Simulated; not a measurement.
# C₂H₆AlN: single points with varied inputs, part 2 of 2

Gaussian basis; the settings change from run to run.

**7. SVWN5/pcseg-2**

Options: a grid of angular degree 47.

File in.yaml:

```yaml
crystal:
  periodic: [false, false, false]
  atoms:
    - {symbol: N, position_ang: [-1.214756, 0.267314, -0.076958]}
    - {symbol: C, position_ang: [-0.415540, -0.311087, -0.922709]}
    - {symbol: C, position_ang: [0.818687, -0.761061, -0.335831]}
    - {symbol: Al, position_ang: [0.324294, 0.674724, 1.090914]}
    - {symbol: H, position_ang: [-2.110864, 0.596311, -0.406160]}
    - {symbol: H, position_ang: [-0.636248, -0.329806, -1.995456]}
    - {symbol: H, position_ang: [0.667091, -1.628114, 0.312622]}
    - {symbol: H, position_ang: [1.658944, -0.908621, -1.004745]}
    - {symbol: H, position_ang: [0.207717, 0.192644, 2.603668]}
    - {symbol: H, position_ang: [0.783675, 2.156499, 0.737557]}
basis:
  gaussian: {orbitals: pcseg-2, final_grid: {core_spheres: 20, valence_spheres: 16, degree: 47}}
hamiltonian: {xc: {name: SVWN5}}
```

Command:

```console
$ dft run in.yaml --threads 2 --pin off --events-out ev --progress --plain --max-ram 4352MiB
```

What it wrote:

```text
Functional definition: SVWN5
  name "SVWN5"
  cite "Dirac, Proc. Camb. Phil. Soc. 26, 376 (1930) doi:10.1017/S0305004100016108"
  cite "Slater, Phys. Rev. 81, 385 (1951) doi:10.1103/PhysRev.81.385"
  cite "Vosko, Wilk & Nusair, Can. J. Phys. 58, 1200 (1980) doi:10.1139/p80-159"
  exchange = slater_x
  correlation = vwn5_c
1044 factors; their error is unknown
mean field evaluation 1: about -10184.6407 eV, gradient 8.1e1 eV
mean field evaluation 2: about -10147.9834 eV, gradient 1.4e2 eV
mean field evaluation 4: about -10197.9329 eV, gradient 2.3e1 eV
mean field evaluation 8: about -10199.2208 eV, gradient 8.9e-2 eV
mean field evaluation 16: about -10199.1708 eV, gradient 3.5e-5 eV
mean field -10199.17080880 eV, -374.8126139772 hartree, gradient 3.5e-5 eV, S^2 0.000000; 0 other end points of the search recorded, 0 dependent functions left out
reference -10199.17085867 eV, -374.8126158098 hartree; 19, 19 occupied and 189, 189 virtual orbitals, 1044 factors
Total energy: -10199.17085867 eV, -374.8126158098 hartree
```

Run time: 1.1 s. Hardware: 2 threads of Intel Xeon 6975P-C, shared host.

**8. PBE0-DH/def2-TZVP**

Set apart from the defaults: atoms shaken by 0.03 Å.

File in.yaml:

```yaml
crystal:
  periodic: [false, false, false]
  atoms:
    - {symbol: N, position_ang: [-1.161916, 0.296895, -0.065392]}
    - {symbol: C, position_ang: [-0.429423, -0.335115, -0.917435]}
    - {symbol: C, position_ang: [0.860531, -0.732485, -0.350144]}
    - {symbol: Al, position_ang: [0.288095, 0.690808, 1.079744]}
    - {symbol: H, position_ang: [-2.115287, 0.619019, -0.353719]}
    - {symbol: H, position_ang: [-0.604543, -0.338996, -1.969089]}
    - {symbol: H, position_ang: [0.656000, -1.637361, 0.324482]}
    - {symbol: H, position_ang: [1.650612, -0.919959, -0.979941]}
    - {symbol: H, position_ang: [0.198739, 0.154686, 2.602274]}
    - {symbol: H, position_ang: [0.748860, 2.153642, 0.751594]}
basis:
  gaussian: {orbitals: def2-TZVP}
hamiltonian: {xc: {name: PBE0-DH}}
output: {forces: true}
```

Launched as before.

What it wrote, cut to the lines that bear on the results:

```text
Functional definition: PBE0-DH
  name "PBE0-DH"
  cite "Brémond & Adamo, J. Chem. Phys. 135, 024106 (2011) doi:10.1063/1.3604569"
  cite "Perdew, Burke & Ernzerhof, Phys. Rev. Lett. 77, 3865 (1996) doi:10.1103/PhysRevLett.77.3865"
[...]
1119 factors; integrals over basis functions are off by at most 1.1e-3 eV
[...]
mean field -10249.10535903 eV, -376.6476748512 hartree, gradient 8.2e-6 eV, S^2 0.000000; 0 other end points of the search recorded, 0 dependent functions left out
8 core orbitals not correlated: weight in the atoms' cores, before any rotation towards them, 1.000 or more for the frozen orbitals, at most 0.000 for the correlated occupied ones
reference -10249.10538178 eV, -376.6476756874 hartree; 11, 11 occupied and 147, 147 virtual orbitals, 1119 factors
second order -20.43013143 eV of doubles, -0.00000000 eV of singles
[...]
Total energy: -10251.65914821 eV, -376.7415248727 hartree
Atom 0 at    -1.161916     0.296895    -0.065392 Å, force    -2.741158     0.260714    -0.671588 eV/Å
Atom 1 at    -0.429423    -0.335115    -0.917435 Å, force     2.023465     0.395861     0.603176 eV/Å
Atom 2 at     0.860531    -0.732485    -0.350144 Å, force    -3.021281    -0.902430     2.397881 eV/Å
Atom 3 at     0.288095     0.690808     1.079744 Å, force     0.752780    -0.401555     0.660529 eV/Å
Atom 4 at    -2.115287     0.619019    -0.353719 Å, force     1.513587    -0.498717     0.401940 eV/Å
Atom 5 at    -0.604543    -0.338996    -1.969089 Å, force    -0.621129    -0.177472    -0.817874 eV/Å
Atom 6 at     0.656000    -1.637361     0.324482 Å, force     0.446881     1.217238    -0.800982 eV/Å
Atom 7 at     1.650612    -0.919959    -0.979941 Å, force     1.614947    -0.321726    -1.452238 eV/Å
Atom 8 at     0.198739     0.154686     2.602274 Å, force    -0.025140     0.172448    -0.299278 eV/Å
Atom 9 at     0.748860     2.153642     0.751594 Å, force     0.057048     0.255640    -0.021565 eV/Å
Dipole moment:    -0.465920    -0.251946    -0.683823 e Å
```

Wall time 5.5 s (2 threads of Intel Xeon 6975P-C, shared host); peak memory 0.55 GiB.

Largest force 3.961 eV/Å, dipole 4.15 D.

**9. CAM-B3LYP/cc-pVTZ**

Options: multiplicity 3, a grid of angular degree 11, D4 dispersion.

File in.yaml:

```yaml
crystal:
  periodic: [false, false, false]
  atoms:
    - {symbol: N, position_ang: [-1.214756, 0.267314, -0.076958]}
    - {symbol: C, position_ang: [-0.415540, -0.311087, -0.922709]}
    - {symbol: C, position_ang: [0.818687, -0.761061, -0.335831]}
    - {symbol: Al, position_ang: [0.324294, 0.674724, 1.090914]}
    - {symbol: H, position_ang: [-2.110864, 0.596311, -0.406160]}
    - {symbol: H, position_ang: [-0.636248, -0.329806, -1.995456]}
    - {symbol: H, position_ang: [0.667091, -1.628114, 0.312622]}
    - {symbol: H, position_ang: [1.658944, -0.908621, -1.004745]}
    - {symbol: H, position_ang: [0.207717, 0.192644, 2.603668]}
    - {symbol: H, position_ang: [0.783675, 2.156499, 0.737557]}
basis:
  gaussian: {orbitals: cc-pVTZ, final_grid: {core_spheres: 5, valence_spheres: 4, degree: 11}}
magnetization: {spin_polarized: true, initial_magnetization: 2}
hamiltonian: {xc: {name: CAM-B3LYP}, dispersion: d4}
output: {forces: true}
```

Same command.

What it wrote, cut to the lines that bear on the results:

```text
Functional definition: CAM-B3LYP
  name "CAM-B3LYP"
  cite "Yanai, Tew & Handy, Chem. Phys. Lett. 393, 51 (2004) doi:10.1016/j.cplett.2004.06.011"
  cite "Iikura, Tsuneda, Yanai & Hirao, J. Chem. Phys. 115, 3540 (2001) doi:10.1063/1.1383587"
  cite "Becke, Phys. Rev. A 38, 3098 (1988) doi:10.1103/PhysRevA.38.3098"
  cite "Lee, Yang & Parr, Phys. Rev. B 37, 785 (1988) doi:10.1103/PhysRevB.37.785"
  cite "Vosko, Wilk & Nusair, Can. J. Phys. 58, 1200 (1980) doi:10.1139/p80-159"
[...]
  # Exact exchange under (alpha + beta erf(omega r))/r, Becke's under what is left of 1/r.
[...]
1148 factors; their error is unknown
312 factors; integrals over basis functions are off by at most 1.7e-5 eV
[...]
mean field -10254.39873514 eV, -376.8422028354 hartree, gradient 3.6e-5 eV, S^2 2.008586; 0 other end points of the search recorded, 0 dependent functions left out
[...]
Atom 0 at    -1.214756     0.267314    -0.076958 Å, force    -2.642545     2.292647     3.872817 eV/Å
Atom 1 at    -0.415540    -0.311087    -0.922709 Å, force     1.824777    -1.569837    -4.342776 eV/Å
Atom 2 at     0.818687    -0.761061    -0.335831 Å, force     0.415685    -1.570784    -0.975363 eV/Å
Atom 3 at     0.324294     0.674724     1.090914 Å, force    -1.343732     1.232640     0.116328 eV/Å
Atom 4 at    -2.110864     0.596311    -0.406160 Å, force     0.177785     0.031641     0.192494 eV/Å
Atom 5 at    -0.636248    -0.329806    -1.995456 Å, force     0.453802    -0.032013     0.312911 eV/Å
Atom 6 at     0.667091    -1.628114     0.312622 Å, force     0.533953    -0.242512     0.712512 eV/Å
Atom 7 at     1.658944    -0.908621    -1.004745 Å, force     0.150164     0.259145     0.204926 eV/Å
Atom 8 at     0.207717     0.192644     2.603668 Å, force     0.170614    -0.273270    -0.195269 eV/Å
Atom 9 at     0.783675     2.156499     0.737557 Å, force     0.259498    -0.127657     0.101421 eV/Å
Dipole moment:    -0.066016    -0.251228    -0.306030 e Å
```

Wall time 3.9 s (2 threads of Intel Xeon 6975P-C, shared host); peak memory 0.63 GiB.

Largest force 5.219 eV/Å, dipole 1.93 D, ⟨S²⟩ 2.009.

**10. wPBEh/def2-TZVP**

This run has multiplicity 3.

in.yaml: that of step 9 with these lines changed.

```diff
@@ -14,5 +14,5 @@
 basis:
-  gaussian: {orbitals: cc-pVTZ, final_grid: {core_spheres: 5, valence_spheres: 4, degree: 11}}
+  gaussian: {orbitals: def2-TZVP}
 magnetization: {spin_polarized: true, initial_magnetization: 2}
-hamiltonian: {xc: {name: CAM-B3LYP}, dispersion: d4}
+hamiltonian: {xc: {name: wPBEh}}
 output: {forces: true}
```

The command is unchanged.

What it wrote, cut to the lines that bear on the results:

```text
Functional definition: wPBEh
  name "wPBEh"
  cite "Heyd, Scuseria & Ernzerhof, J. Chem. Phys. 118, 8207 (2003) doi:10.1063/1.1564060"
  cite "Krukau, Vydrov, Izmaylov & Scuseria, J. Chem. Phys. 125, 224106 (2006) doi:10.1063/1.2404663"
  cite "Heyd & Scuseria, J. Chem. Phys. 120, 7274 (2004) doi:10.1063/1.1668634"
  cite "Ernzerhof & Perdew, J. Chem. Phys. 109, 3313 (1998) doi:10.1063/1.476928"
  cite "Perdew, Burke & Ernzerhof, Phys. Rev. Lett. 77, 3865 (1996) doi:10.1103/PhysRevLett.77.3865"
  parent pbe
[...]
1058 factors; their error is unknown
91 factors; integrals over basis functions are off by at most 5.0e-7 eV
[...]
mean field -10249.55108618 eV, -376.6640550218 hartree, gradient 5.4e-5 eV, S^2 2.008706; 0 other end points of the search recorded, 0 dependent functions left out
[...]
Atom 0 at    -1.214756     0.267314    -0.076958 Å, force    -2.592439     2.212628     3.839826 eV/Å
Atom 1 at    -0.415540    -0.311087    -0.922709 Å, force     1.798941    -1.494449    -4.052629 eV/Å
Atom 2 at     0.818687    -0.761061    -0.335831 Å, force     0.377738    -1.506015    -1.028454 eV/Å
Atom 3 at     0.324294     0.674724     1.090914 Å, force    -1.263362     1.191038    -0.097431 eV/Å
Atom 4 at    -2.110864     0.596311    -0.406160 Å, force     0.100951     0.036229     0.175633 eV/Å
Atom 5 at    -0.636248    -0.329806    -1.995456 Å, force     0.479807    -0.010830     0.221646 eV/Å
Atom 6 at     0.667091    -1.628114     0.312622 Å, force     0.466497    -0.322593     0.757210 eV/Å
Atom 7 at     1.658944    -0.908621    -1.004745 Å, force     0.238306     0.247089     0.175927 eV/Å
Atom 8 at     0.207717     0.192644     2.603668 Å, force     0.134075    -0.319287    -0.078594 eV/Å
Atom 9 at     0.783675     2.156499     0.737557 Å, force     0.259486    -0.033809     0.086867 eV/Å
Dipole moment:    -0.085052    -0.244940    -0.294672 e Å
```

Wall time 3.6 s (2 threads of Intel Xeon 6975P-C, shared host); peak memory 0.45 GiB.

Largest force 5.134 eV/Å, dipole 1.89 D, ⟨S²⟩ 2.009.

**11. The runs in one table**

```tsv
level	charge	multiplicity	geometry	functions	energy (eV)	time
BLYP/cc-pVTZ-DK	0	1	relaxed	208	-10272.077	1.6 s
B97M-V/aug-cc-pVTZ	0	1	relaxed	326	-10258.583	11 s
SVWN5/6-31++G**	0	1	relaxed	116	-10209.316	0.6 s
B2PLYP/def2-SVP	0	1	shaken	90	-10240.376	1.1 s
PBE0-DH/cc-pVDZ	0	3	relaxed	90	-10246.198	3 s
SVWN5/pcseg-2	0	1	relaxed	208	-10199.171	1.1 s
PBE0-DH/def2-TZVP	0	1	shaken	166	-10251.659	5.5 s
CAM-B3LYP/cc-pVTZ	0	3	relaxed	208	-10254.554	3.9 s
wPBEh/def2-TZVP	0	3	relaxed	166	-10249.551	3.6 s
```

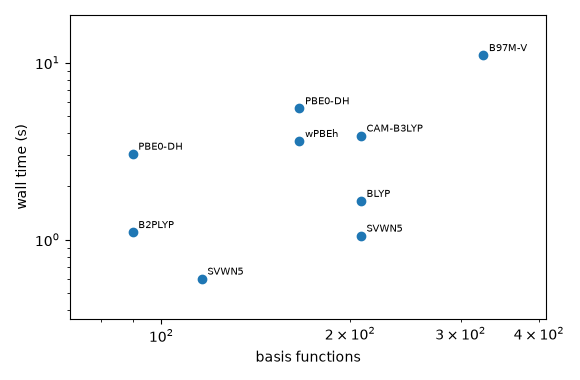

Wall time against the number of basis functions (shared host).

**12. Results**

The summary covers parts 1 to 2.

```
                                         quantity                     value
                                             runs                         9
                                         quickest    SVWN5/6-31++G**, 0.6 s
                                          slowest  B97M-V/aug-cc-pVTZ, 11 s
spread of total energies, same state and geometry                   72.9 eV
                  dipole, same state and geometry            3.59 to 3.76 D
```

What this shows: Run time spans a factor of 18, from SVWN5/6-31++G** to B97M-V/aug-cc-pVTZ. The jobs differ in tasks and options as well as level. The totals spread over 73 eV; they can't be compared across methods or bases. Some of these runs are scalar-relativistic and others not, which shifts the totals of all-electron atoms past neon by eV; core potentials, where a basis has them, take the core out of the total altogether. At the PBE0-D4/def2-TZVP geometry and in the same state, runs without warnings or point charges leave forces up to 0.80 eV/Å (BLYP/cc-pVTZ-DK), against 4.0 eV/Å where the atoms were moved. At that geometry and state the dipole changes by 4 % between the lowest and highest value.
